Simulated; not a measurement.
# Bilayer T-TaS2: surface electronic structure, part 3 of 4

Wanted: the bands by layer, the work function or ionisation potential, and valence spectra of bilayer T-TaS2. The plain 1×1 cell leaves out the charge-density wave that the real sheet forms. Spin–orbit coupling is left out of the bands unless a step names it.

DFT, LDA, plane-wave PAW, default files, scalar-relativistic.

So far, work function, upper face (eV): step 3 (relaxing the atoms) 5.36.

## Step 4: Bands by layer

This is the main run. States are solved along the surface zone's path and weighed by where they lie along the normal, since photoemission sees the top layers.

Input file input.yaml:

```yaml
crystal:
  lattice:
    - [3.2550490405, -3.0e-10, 0.0]
    - [-1.62752452, 2.8189551597, 0.0]
    - [0.0, 0.0, 24.3797108301]
  atoms:
    - { symbol: S, position: [0.3333333333, 0.6666666667, 0.6804592873] }
    - { symbol: Ta, position: [0.6666666667, 0.3333333333, 0.6170298502] }
    - { symbol: S, position: [0.0, 0.0, 0.5538581543] }
    - { symbol: S, position: [0.6666666667, 0.3333333333, 0.4461418457] }
    - { symbol: Ta, position: [0.0, 0.0, 0.3829701498] }
    - { symbol: S, position: [0.3333333333, 0.6666666667, 0.3195407127] }
kpoints:
  mp_grid: { grid: [12, 12, 1] }
scf:
  occupations: { method: fermi_dirac, width: 0.05 }
  n_extra_bands: 8
hamiltonian:
  xc: lda
  pseudopotentials: { kind: paw }
output:
  forces: true
  write_potential: true
  volumetric_format: []
  efg: { contact_densities: true }
  dos:
    projected: true
    de: 0.05
    e_range: [-30, 12]
    method: { smearing: { sigma: 0.15, scheme: gaussian } }
  eigenstates:
    kpoints:
      - [0.33333333, 0.33333333, 0.0]
      - [0.31666667, 0.31666667, 0.0]
      - [0.3, 0.3, 0.0]
      - [0.28333333, 0.28333333, 0.0]
      - [0.26666667, 0.26666667, 0.0]
      - [0.25, 0.25, 0.0]
      # [... 40 more points ...]
      - [0.36666667, 0.26666667, 0.0]
      - [0.35, 0.3, 0.0]
    e_range: [-8.0, 4.0]
    unfold:
      supercell_matrix: [[1, 0, 0], [0, 1, 0], [0, 0, 1]]
      layers:
        axis: 3
        edges: [0.143562, 0.400843, 0.453395, 0.546605, 0.599157, 0.856438]
```

The run is started by

```sh
$ dft run input.yaml --threads 2 --pin off --max-ram 4096MiB --backend cpu --events-out ev --progress --plain --runs-dir out
```

Numbers of over 12 decimals in the logs are rounded to 6 here.

Log:

```text
[...]
Crystal: 6 atoms, lattice volume = 223.704 Å³
Basis set: ecut = 420 eV, 4449 PW (Γ)
Bands: 33, of which v1, the nominal top of the filled ones, is band 25 counted from 1 (24 counted from 0)
Symmetry: 12 space group operations
[...]
k-points: 19 of 144
[...]
SCF iter   1: F=—  HF=-22849.767489 eV  |F-HF|=—  |Δ(HF+E_count)|=         —  Δρ=5.29e-3  dr2=1.10e-1  ethr=1.77e-3  ⟨swp⟩=8.1  Hψ=3340  notcnv=0  defer=10
[...]
SCF iter   7: F=-22849.748388 eV  HF=-22849.748388 eV  |F-HF|=1.21e-8  |Δ(HF+E_count)|=   6.95e-8  Δρ=2.26e-6  dr2=1.56e-8  ethr=1.65e-10  ⟨swp⟩=8.5  Hψ=4710  notcnv=0
SCF 1 converged in 7 iterations: F = -22849.748388 eV  dr2 = 1.56e-8
[...]
NSCF: frozen V_eff on 48 k-points
[...]
SCF converged after 7 iterations
Free energy (F): -22849.748388 eV
[...]
Internal energy: -22849.726576 eV  (E = F + TS)
E sigma→0 (E₀):  -22849.737482 eV
Entropy (-TS):   -0.021811 eV (-3.635 meV/atom)
Fermi energy:    2.607165 eV
[...]
--- Forces (eV/Å), atoms counted from 1 ---
  atom   1  S     -0.00000000    -0.00000000     0.09174374
  atom   2  Ta     0.00000000     0.00000000     0.08363443
  atom   3  S      0.00000000     0.00000000     0.04131413
  atom   4  S     -0.00000000    -0.00000000    -0.04131413
  atom   5  Ta    -0.00000000    -0.00000000    -0.08363443
  atom   6  S      0.00000000     0.00000000    -0.09174374
  max |Σ_I F_I| component: 2.78e-17 eV/Å
[...]
atom   1  S  V_zz =    -1.643494   η = 0.0000   by run symmetry: allowed
            electrostatic potential = -1629.087017 V   contact ρ = 19606.308163 e/Å³
  atom   2  Ta V_zz =   -18.545517   η = 0.0000   by run symmetry: allowed
            electrostatic potential = -14479.854246 V   contact ρ = 8123676.577652 e/Å³
  atom   3  S  V_zz =    -0.250868   η = 0.0000   by run symmetry: allowed
            electrostatic potential = -1628.992070 V   contact ρ = 19606.593819 e/Å³
  atom   4  S  V_zz =    -0.250868   η = 0.0000   by run symmetry: allowed
            electrostatic potential = -1628.992070 V   contact ρ = 19606.593819 e/Å³
  atom   5  Ta V_zz =   -18.545517   η = 0.0000   by run symmetry: allowed
            electrostatic potential = -14479.854246 V   contact ρ = 8123676.577652 e/Å³
  atom   6  S  V_zz =    -1.643494   η = 0.0000   by run symmetry: allowed
            electrostatic potential = -1629.087017 V   contact ρ = 19606.308163 e/Å³
--- Band table (eV; the first three rows and the last of 19) ---
  k-point 0: bands = [... 21 lower, 2.1611, 2.3076, 2.3076, 2.7039, 2.8668, 2.8668, 2.8935, 2.8935, ... 4 higher]
  k-point 1: bands = [... 21 lower, 1.3779, 1.6600, 1.7948, 2.6908, 2.9443, 3.3063, 3.3620, 3.4535, ... 4 higher]
  k-point 2: bands = [... 21 lower, 1.0343, 1.0819, 1.2220, 2.4131, 2.6411, 3.7092, 3.9835, 4.1117, ... 4 higher]
  k-point 18: bands = [... 21 lower, -0.9376, -0.4211, -0.4211, 3.9446, 4.2836, 4.2836, 4.4636, 4.4636, ... 4 higher]
```

The job ended after 15 s (2 threads of Intel Xeon Platinum 8259CL at 2.50GHz (Skylake/Cascade Lake), shared host; peak memory 0.63 GiB).

This step gave:

- free energy: -22849.7484 eV
- energy at zero smearing: -22849.7375 eV
- share of occupied states in no projected shell: 0.0115 of the occupied states in the window
- DOS at the Fermi level: 2.694 states/eV/cell

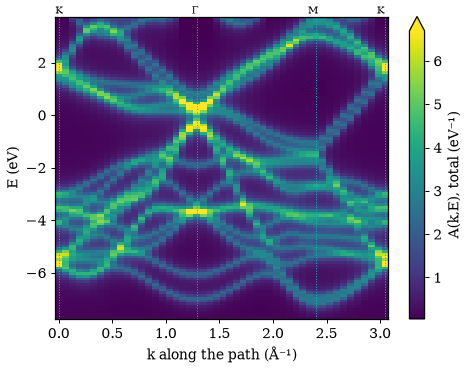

A(k,E), total over k along the path and E. Zero: Fermi level.

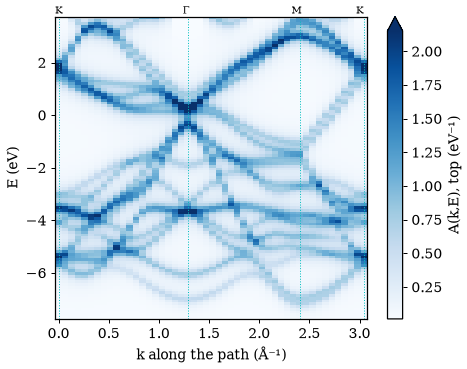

A(k,E), top over k along the path and E. Zero: Fermi level.

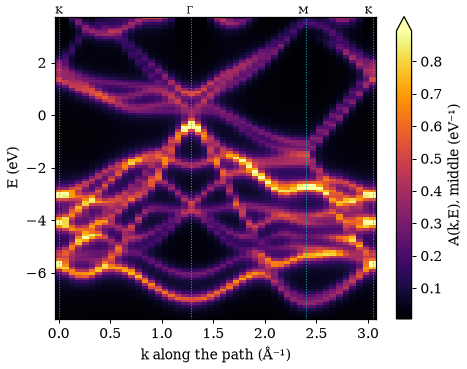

A(k,E), middle over k along the path and E. Zero: Fermi level.

Peaks of A(k,E) at the labelled points: for each region the eleven nearest the zero at most, each over 6 % of that point's highest, and the highest may be left out; weight and spread sum the levels within three half widths or 0.3 eV, so near peaks share levels. Peaks of the spectral function, the first 40 of 72 rows:

| point | weight on | E (eV) | A (1/eV) | weight near the peak | rms spread of levels (eV) |
| --- | --- | --- | --- | --- | --- |
| K | total | -5.66 | 7.27 | 6 | 0.182 |
| K | total | -5.36 | 6.808 | 6 | 0.182 |
| K | total | -4.08 | 4.779 | 2 | 0 |
| K | total | -3.54 | 4.939 | 2 | 0.005 |
| K | total | -3.04 | 4.702 | 2 | 0 |
| K | total | 1.38 | 3.351 | 3 | 0.16 |
| K | total | 1.84 | 7.371 | 5 | 0.121 |
| K | top | -5.38 | 2.394 | 1.545 | 0.147 |
| K | top | -4.08 | 1.261 | 0.499 | 0 |
| K | top | -3.54 | 2.164 | 0.949 | 0.005 |
| K | top | -3.04 | 0.978 | 0.369 | 0 |
| K | top | 1.84 | 2.695 | 1.829 | 0.12 |
| K | middle | -5.68 | 1.254 | 0.747 | 0.182 |
| K | middle | -5.26 | 0.493 | 0.506 | 0.192 |
| K | middle | -4.08 | 1.368 | 0.629 | 0 |
| K | middle | -3.02 | 1.141 | 0.523 | 0 |
| K | middle | 1.34 | 0.553 | 0.366 | 0.164 |
| K | middle | 1.68 | 0.448 | 0.503 | 0.259 |
| Γ | total | -7.02 | 2.203 | 1 | 0 |
| Γ | total | -6.06 | 2.223 | 1 | 0 |
| Γ | total | -3.66 | 8.786 | 5 | 0.132 |
| Γ | total | -1.9 | 2.35 | 1 | 0 |
| Γ | total | -0.36 | 7.583 | 4 | 0.073 |
| Γ | total | 0.26 | 9.969 | 5 | 0.072 |
| Γ | total | 0.82 | 2.956 | 1 | 0 |
| Γ | top | -7.02 | 0.598 | 0.269 | 0 |
| Γ | top | -6.06 | 0.819 | 0.372 | 0 |
| Γ | top | -3.66 | 2.808 | 1.579 | 0.128 |
| Γ | top | -1.9 | 0.699 | 0.297 | 0 |
| Γ | top | -0.34 | 2.014 | 1.363 | 0.211 |
| Γ | top | 0.26 | 3.39 | 1.723 | 0.071 |
| Γ | top | 0.8 | 0.789 | 0.24 | 0 |
| Γ | middle | -7.02 | 0.579 | 0.269 | 0 |
| Γ | middle | -6.06 | 0.294 | 0.13 | 0 |
| Γ | middle | -3.64 | 0.477 | 0.396 | 0.164 |
| Γ | middle | -3.34 | 0.524 | 0.396 | 0.164 |
| Γ | middle | -1.9 | 0.419 | 0.186 | 0 |
| Γ | middle | -0.4 | 1.041 | 0.581 | 0.073 |
| Γ | middle | 0.1 | 0.396 | 0.42 | 0.237 |
| Γ | middle | 0.82 | 0.572 | 0.251 | 0 |

The DOS has structure finer than the step of the table below, so its rows give means over 2 eV, whole bins alone (the curve runs from -16.9 to 3.58 eV). Peaks (eV: height): total -13.1: 7.40, -5.2: 5.82, -3.6: 7.44, -2.5: 6.13; S 3p -5.2: 3.98, -4.6: 3.66, -3.9: 4.64, -2.5: 4.92; Ta 5d -3.6: 2.69, 1.9: 2.46, 2.8: 3.00, 3.4: 3.88; S 3s -13.0: 5.76; Ta 6p* -5.2: 0.143, -4.6: 0.126, -2.5: 0.159, 1.8: 0.137.

* holds the states left over by the projection beside any projected weight of its own. Table of DOS by E, zero at the Fermi level; means over each step; values in states/eV/cell:

| E (eV) | total | S 3p | Ta 5d | S 3s | Ta 6p* | Ta 6s |
| --- | --- | --- | --- | --- | --- | --- |
| -14 | 2.40 | 0.0696 | 0.278 | 1.74 | 0.0210 | 0.285 |
| -12 | 1.57 | 0.0325 | 0.176 | 1.31 | 0.0193 | 0.0310 |
| -10 | 0 | 0 | 0 | 0 | 0 | 0 |
| -8 | 0.0779 | 0.0454 | 0.0212 | 0.00172 | 7.7e-4 | 0.00880 |
| -6 | 3.33 | 2.15 | 0.826 | 0.118 | 0.0578 | 0.177 |
| -4 | 5.30 | 3.37 | 1.56 | 0.197 | 0.106 | 0.0664 |
| -2 | 3.33 | 2.60 | 0.547 | 0.0844 | 0.0847 | 0.0203 |
| 0 | 2.22 | 0.788 | 1.33 | 0.0208 | 0.0695 | 0.0115 |
| 2 | 2.86 | 0.711 | 1.98 | 0.0151 | 0.105 | 0.0483 |

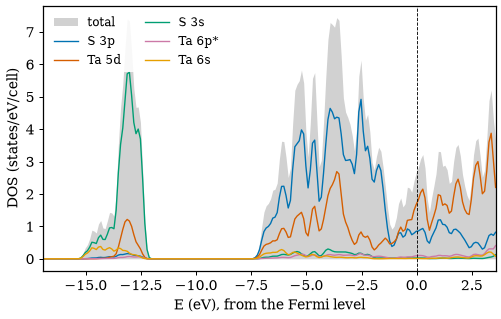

DOS against E.

Sums over each group's atoms; a table of it gives point samples, which can step over narrow peaks. Table of DOS of the group by E, zero at the Fermi level; 7 of 10 lines; values in states/eV:

| E (eV) | other layers: S 3p | layer 1: S 3p | layer 3: S 3p | layer 2: Ta 5d | other layers: Ta 5d | other layers: S 3s | layer 1: S 3s |
| --- | --- | --- | --- | --- | --- | --- | --- |
| -16 | 0 | 0 | 0 | 0 | 0 | 0 | 0 |
| -14 | 0.0271 | 0.0106 | 0.0166 | 0.0176 | 0.0176 | 0.392 | 0.152 |
| -12 | 1.7e-4 | 5.9e-5 | 1.1e-4 | 1.5e-4 | 1.5e-4 | 0.00687 | 0.00355 |
| -10 | 0 | 0 | 0 | 0 | 0 | 0 | 0 |
| -8 | 0 | 0 | 0 | 0 | 0 | 0 | 0 |
| -6 | 1.03 | 0.338 | 0.691 | 0.432 | 0.432 | 0.0654 | 0.0325 |
| -4 | 2.08 | 1.22 | 0.858 | 0.970 | 0.970 | 0.138 | 0.0911 |
| -2 | 1.35 | 0.660 | 0.686 | 0.205 | 0.205 | 0.0350 | 0.0149 |
| 0 | 0.421 | 0.220 | 0.201 | 0.857 | 0.857 | 0.0133 | 0.00602 |
| 2 | 0.377 | 0.200 | 0.177 | 1.04 | 1.04 | 0.00905 | 0.00363 |

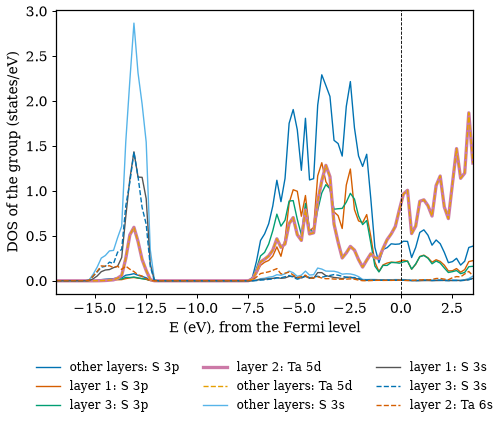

DOS of the group, plotted against E.

This run's widths, added to any smearing of the DOS itself: Gaussian 0.3 eV, Lorentzian 0.1 eV. The intensity by binding energy, zero at the Fermi level; values in % of the maximum within 13 eV:

| binding energy (eV) | 150 eV | 600 eV | 1486.7 eV | 5414.7 eV |
| --- | --- | --- | --- | --- |
| 0 | 11.0 | 14.2 | 17.4 | 15.7 |
| 2 | 59.2 | 34.6 | 23.2 | 14.8 |
| 4 | 93.1 | 68.7 | 61.2 | 48.7 |
| 6 | 44.3 | 33.6 | 29.4 | 24.0 |
| 8 | 0.734 | 0.562 | 0.498 | 0.418 |
| 10 | 0.421 | 0.367 | 0.344 | 0.320 |
| 12 | 4.68 | 4.53 | 4.35 | 4.34 |
| 14 | 18.5 | 18.3 | 17.8 | 19.2 |
| 16 | 0.359 | 0.350 | 0.340 | 0.352 |

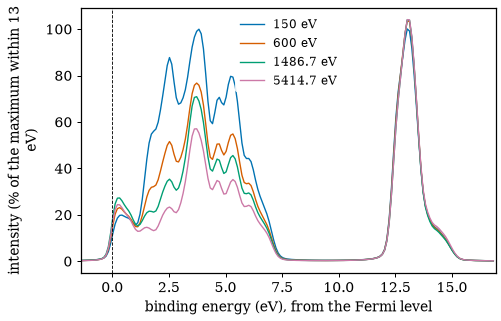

Intensity, plotted against binding energy.

Maxima picked by a test of local sharpness, so broad peaks and shoulders can be missing; peaks within 0.45 eV of a curve's cut are left out. Valence peaks, by row:

| photon energy (eV) | binding energy (eV) | height (% of the maximum within 13 eV) | main shell | its share (%) |
| --- | --- | --- | --- | --- |
| 150 | 13.05 | 100.7 | S 3s | 94.33 |
| 150 | 5.25 | 80.07 | S 3p | 91.67 |
| 150 | 4.7 | 70.93 | S 3p | 90.31 |
| 150 | 3.8 | 100 | S 3p | 89.39 |
| 150 | 2.55 | 87.91 | S 3p | 94.43 |
| 150 | 0.4 | 19.97 | S 3p | 83.65 |
| 600 | 13.05 | 104.5 | S 3s | 85.49 |
| 600 | 5.3 | 55.04 | S 3p | 62.61 |
| 600 | 4.7 | 51.01 | S 3p | 59.18 |
| 600 | 3.7 | 76.78 | S 3p | 54.21 |
| 600 | 2.55 | 51.61 | S 3p | 75.69 |
| 600 | 0.3 | 23.17 | Ta 5d | 64.35 |
| 1487 | 13.05 | 104.9 | S 3s | 78.8 |
| 1487 | 6 | 29.45 | Ta 5d | 59.65 |
| 1487 | 5.3 | 45.63 | Ta 5d | 58.28 |
| 1487 | 4.65 | 44.37 | Ta 5d | 61.95 |
| 1487 | 3.7 | 71.14 | Ta 5d | 67.95 |
| 1487 | 2.5 | 35.37 | S 3p | 49.15 |
| 1487 | 1.65 | 21.64 | S 3p | 49.18 |
| 1487 | 0.3 | 27.45 | Ta 5d | 85.37 |
| 5415 | 13.05 | 105 | S 3s | 78.75 |
| 5415 | 6.05 | 24.14 | Ta 5d | 70.46 |
| 5415 | 5.35 | 35.22 | Ta 5d | 72.78 |
| 5415 | 4.65 | 35.04 | Ta 5d | 75.98 |
| 5415 | 3.65 | 57.34 | Ta 5d | 81.92 |
| 5415 | 2.5 | 23.39 | Ta 5d | 62.6 |
| 5415 | 1.5 | 14.66 | Ta 5d | 76.55 |
| 5415 | 0.25 | 24.59 | Ta 5d | 92.83 |

From the Fermi level. The planar mean, electrostatic potential by z:

| z (Å) | planar mean, electrostatic potential (eV) |
| --- | --- |
| 0 | 5.36 |
| 1 | 5.36 |
| 2 | 5.36 |
| 3 | 5.36 |
| 4 | 5.36 |
| 5 | 5.35 |
| 6 | 5.19 |
| 7 | 1.19 |
| 8 | -8.04 |
| 9 | -14.1 |
| 10 | -8.72 |
| 11 | -7.36 |
| 12 | 3.46 |
| 13 | -3.67 |
| 14 | -7.61 |
| 15 | -17.3 |
| 16 | -7.22 |
| 17 | -4.83 |
| 18 | 4.80 |
| 19 | 5.34 |
| 20 | 5.36 |
| 21 | 5.36 |
| 22 | 5.36 |
| 23 | 5.36 |
| 24 | 5.36 |

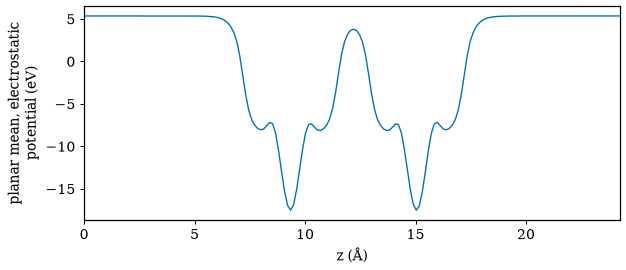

Planar mean, electrostatic potential, plotted against z.

The intensity has structure finer than the step of the table below, so its rows give means over 2 eV, whole bins alone (the curve runs from -16.9 to 1.38 eV). Peaks (eV: height): S K-beta -3.7: 99.9; S K-beta, E along x -3.6: 102; S K-beta, E along y -3.6: 102; S K-beta, E along z -2.7: 111; S L2,3 -13.0: 99.9.

Shapes are the site's partial DOS without matrix elements, which overweights lines from ligand s bands. The intensity by emission energy less the core level's binding energy, zero at the Fermi level; means over each step; values in % of the unpolarised maximum:

| emission energy less the core level's binding energy (eV) | S K-beta | S K-beta, E along x | S K-beta, E along y | S K-beta, E along z | S L2,3 | Ta L-beta5 |
| --- | --- | --- | --- | --- | --- | --- |
| -14 | 2.13 | 1.94 | 1.94 | 2.51 | 36.3 | 22.6 |
| -12 | 1.75 | 1.51 | 1.51 | 2.24 | 28.5 | 26.2 |
| -10 | 1.62 | 1.62 | 1.62 | 1.61 | 0.149 | 27.9 |
| -8 | 7.13 | 7.53 | 7.53 | 6.31 | 0.134 | 44.5 |
| -6 | 55.5 | 57.2 | 57.2 | 52.0 | 2.52 | 77.4 |
| -4 | 90.4 | 89.4 | 89.4 | 92.4 | 4.15 | 98.0 |
| -2 | 69.0 | 64.9 | 64.9 | 77.2 | 1.86 | 82.7 |
| 0 | 14.9 | 14.3 | 14.3 | 15.4 | 0.286 | 55.1 |

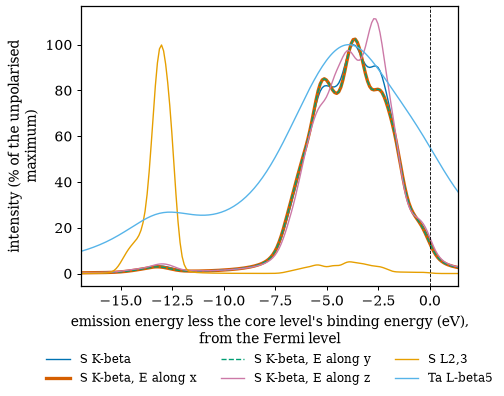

Intensity against emission energy less the core level's binding energy.

Sums over each group's atoms; left-over states aren't shared out by site. Site centres, by row:

| group | element | shell | occupied states | centre of occupied part (eV) | centre up to the window's top (eV) |
| --- | --- | --- | --- | --- | --- |
| layer 1 | S | 3s | 1.743 | -12.04 | -11.87 |
| layer 1 | S | 3p | 4.325 | -3.751 | -2.984 |
| layer 2 | Ta | 6s | 0.6048 | -9.951 | -8.1 |
| layer 2 | Ta | 5d | 3.94 | -4.66 | -1.398 |
| layer 3 | S | 3s | 1.741 | -12.12 | -11.91 |
| layer 3 | S | 3p | 4.323 | -3.944 | -3.231 |
| other layers | S | 3s | 3.484 | -12.08 | -11.89 |
| other layers | S | 3p | 8.647 | -3.847 | -3.107 |
| other layers | Ta | 6s | 0.6048 | -9.951 | -8.1 |
| other layers | Ta | 5d | 3.94 | -4.66 | -1.398 |

The broadened DOS, unweighted empty DOS by E, zero at the Fermi level; read off at these points:

| E (eV) | broadened DOS, unweighted empty DOS (states/eV/cell) |
| --- | --- |
| -0.93 | 3.3e-5 |
| -0.62 | 0.00594 |
| -0.33 | 0.195 |
| -0.03 | 1.32 |
| 0.28 | 2.39 |
| 0.57 | 2.20 |
| 0.88 | 2.59 |
| 1.18 | 2.88 |
| 1.48 | 2.77 |
| 1.77 | 3.00 |
| 2.08 | 2.69 |
| 2.38 | 2.48 |
| 2.67 | 3.07 |
| 2.98 | 3.32 |

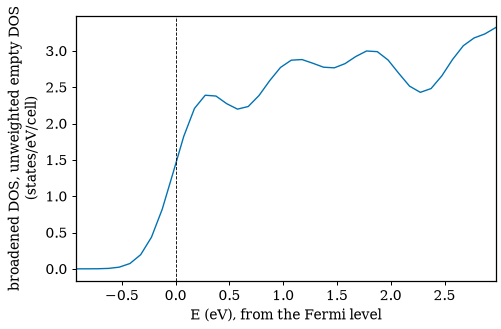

Broadened DOS, unweighted empty DOS against E.

The spectra weight each projected shell by its atomic cross section (Dirac–Hartree–Slater) and angular factor, for linear light with the analyser at 54.7° from the polarisation. Broadening, on top of any smearing of the DOS itself: a Gaussian of 0.3 eV and a Lorentzian of 0.1 eV plus 0 times the binding energy (full widths), Fermi edge at 300 K. Each atom is damped by exp[−depth/(λ cos θ)], θ = 45° from the normal, λ from the universal curve. The files freeze Ta 4f, so the spectra stop above those lines. Curves are cut 10 eV under the photon energy, above any shell that the free atom's threshold puts out of reach, or at the lower edge of the window: 16.9 eV at 150 eV, 16.9 eV at 600 eV, 16.9 eV at 1486.7 eV and 16.9 eV at 5414.7 eV. A star in tables and legends marks shells that hold the states left over by the projection (1.1 % of the filled ones), a stand-in for orbitals that the files don't project on. Dipole terms alone, which is rough above 3 keV; no background, satellites or final-state effects.

How the area divides among the shells (%):

| shell | 150 eV | 600 eV | 1486.7 eV | 5414.7 eV |
| --- | --- | --- | --- | --- |
| S 3s | 26.3 | 31.4 | 32.3 | 37.4 |
| S 3p | 69.3 | 41.7 | 20.8 | 7.5 |
| Ta 6s | 0.4 | 0.8 | 1.3 | 3.6 |
| Ta 5d | 3.9 | 26.0 | 45.4 | 50.9 |

Cross sections used, in Mb an electron:

| shell | 150 eV | 600 eV | 1486.7 eV | 5414.7 eV |
| --- | --- | --- | --- | --- |
| S 3s | 0.067 | 0.0063 | 9.8e-4 | 4.3e-5 |
| S 3p | 0.071 | 0.0034 | 2.5e-4 | 3.5e-6 |
| Ta 6s | 0.0056 | 9.1e-4 | 2.3e-4 | 2.4e-5 |
| Ta 5d | 0.0093 | 0.0046 | 0.0012 | 5.2e-5 |

Regions along c: top from 14.6 to 20.9 Å, middle from 11.1 to 13.3 Å. The middle region lies between layers and holds no atom.

States with weight above 0.08 nearest the zero at K of the zone, within the window kept, -7.2 to 3.9 eV (levels that the program groups as degenerate share a row):

| E (eV) | weight, total | weight, top | weight, middle |
| --- | --- | --- | --- |
| -5.37 | 2.00 | 0.96 | 0.00 |
| -5.25 | 1.00 | 0.08 | 0.16 |
| -4.09 | 2.00 | 0.50 | 0.63 |
| -3.55 | 1.00 | 0.48 | 0.00 |
| -3.54 | 1.00 | 0.47 | 0.00 |
| -3.03 | 2.00 | 0.37 | 0.52 |
| 1.34 | 1.00 | 0.29 | 0.23 |
| 1.68 | 2.00 | 0.74 | 0.14 |
| 1.86 | 2.00 | 0.75 | 0.04 |
| 1.99 | 1.00 | 0.34 | 0.09 |

States with weight above 0.08 nearest the zero at Γ of the zone, within the window kept, -7.2 to 3.9 eV (levels that the program groups as degenerate share a row):

| E (eV) | weight, total | weight, top | weight, middle |
| --- | --- | --- | --- |
| -3.68 | 2.00 | 0.63 | 0.10 |
| -3.64 | 2.00 | 0.65 | 0.08 |
| -3.33 | 1.00 | 0.30 | 0.21 |
| -1.90 | 1.00 | 0.30 | 0.19 |
| -0.45 | 2.00 | 0.50 | 0.32 |
| -0.30 | 2.00 | 0.53 | 0.26 |
| 0.10 | 1.00 | 0.34 | 0.09 |
| 0.26 | 2.00 | 0.71 | 0.03 |
| 0.29 | 2.00 | 0.68 | 0.04 |
| 0.82 | 1.00 | 0.24 | 0.25 |

States with weight above 0.08 nearest the zero at M of the zone, within the window kept, -7.2 to 3.9 eV (levels that the program groups as degenerate share a row):

| E (eV) | weight, total | weight, top | weight, middle |
| --- | --- | --- | --- |
| -2.75 | 1.00 | 0.22 | 0.33 |
| -2.66 | 1.00 | 0.32 | 0.17 |
| -1.80 | 1.00 | 0.28 | 0.15 |
| -1.54 | 1.00 | 0.26 | 0.12 |
| -1.44 | 1.00 | 0.33 | 0.10 |
| -1.06 | 1.00 | 0.30 | 0.13 |
| 3.01 | 1.00 | 0.43 | 0.00 |
| 3.01 | 1.00 | 0.43 | 0.00 |
| 3.50 | 1.00 | 0.34 | 0.09 |
| 3.67 | 1.00 | 0.38 | 0.02 |

The largest force component on a free atom is 0.092 eV/Å. The relaxation held a dispersion term that this run leaves out, so the two needn't agree; the term doesn't enter the levels. At the Fermi level the DOS is 2.69 states/eV a cell, and on the broadened curves Ta 5d holds 63 % of the total there.

(Continued in part 4 of 4.)

[Logs are printed without paths, hosts, clocks, repeated set-up lines and the standing remarks that a program may print on its own settings, such as how far it seeks lower states.]

[Hosts, paths, dates, database ids (printed as entryN), source tags and the programs' standing remarks are cut or masked in the printed files.]

[Maps of the electrostatic potential energy from the program leave out the sawtooth potential of an applied field or a dipole correction, so their vacuum need not be flat; work functions include it.]
